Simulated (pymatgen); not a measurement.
# VS₂ with part of its S replaced by Se

VS₂ in the trigonal space group R3̄m, with a = 3.269 Å and c = 18.424 Å (computed by DFT). Kinematic patterns for neutrons of 1.494 Å, with 50 % of the S atoms replaced at random by Se. Each pattern is scaled to its strongest line.

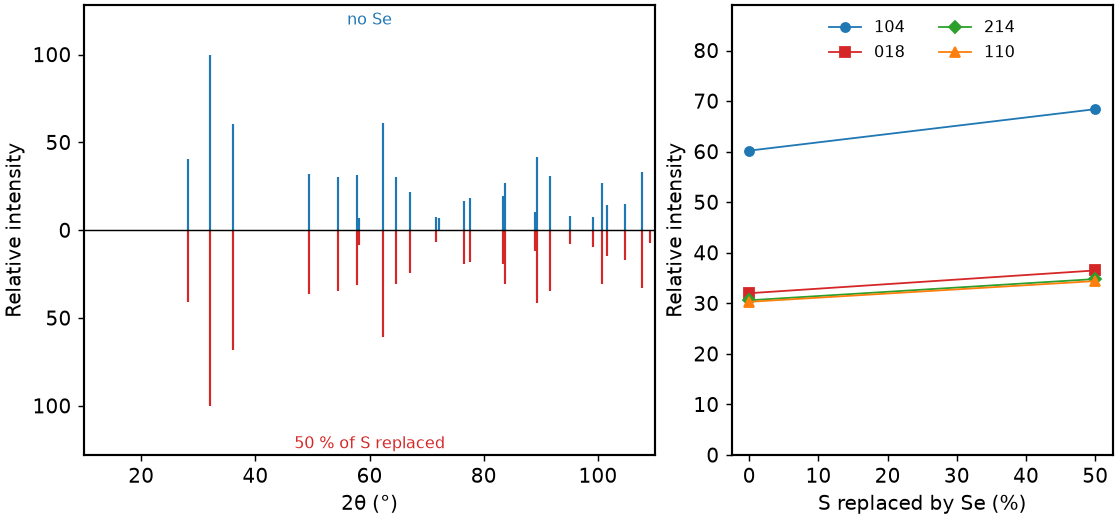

(104) at 36.09° changes most, from 60 % of the strongest line to 68 %. For neutrons S has a scattering length of 2.8 fm and Se one of 8.0 fm, so the site's average goes to 5.4 fm. The cell was kept fixed, so the lines stay where they are; in a real solid solution the lattice constants would change too and shift them. The structure is taken as given: this run doesn't tell whether it is the form that the compound takes at room conditions.

Run times and hardware (pymatgen, neutron powder pattern, VS2): 2 runs, 1.2 to 1.3 s each, on 1 thread of Intel Xeon 6975P-C (Granite Rapids), shared host.
